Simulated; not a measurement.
# Li₅Ga₄ seen along its three axes

Li₅Ga₄ in the trigonal space group P3̄m1, with a = 4.375 Å and c = 8.256 Å. This is the relaxed structure, by PBE.

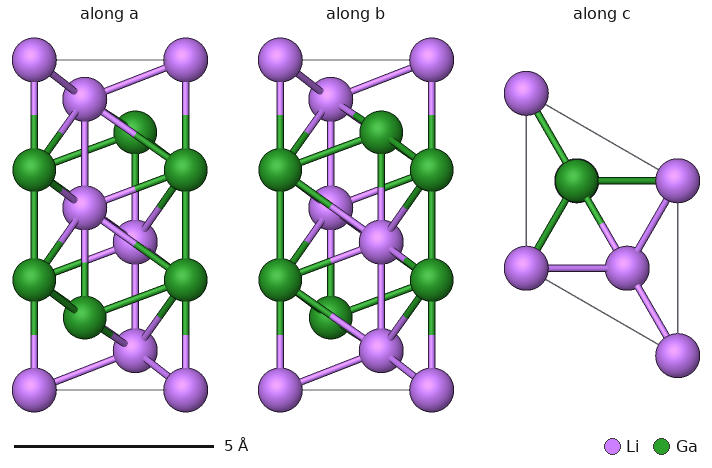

Down c the outline of the cell is a rhombus with angles of 60° and 120°, 4.38 Å on a side. The other two views show the cell's height c = 8.26 Å.

Atoms that lie behind one another merge in such a view: the 22 balls drawn show at 14 places down a, 14 places down b and 6 places down c.

The run says nothing on whether this crystal structure is the stable one.

Run time: 75 s on 1 thread of Arm Neoverse V2, shared host (cell relaxation, PBE, Li5Ga4, 9 atoms, k-mesh 10×10×5, cutoff 420 eV).
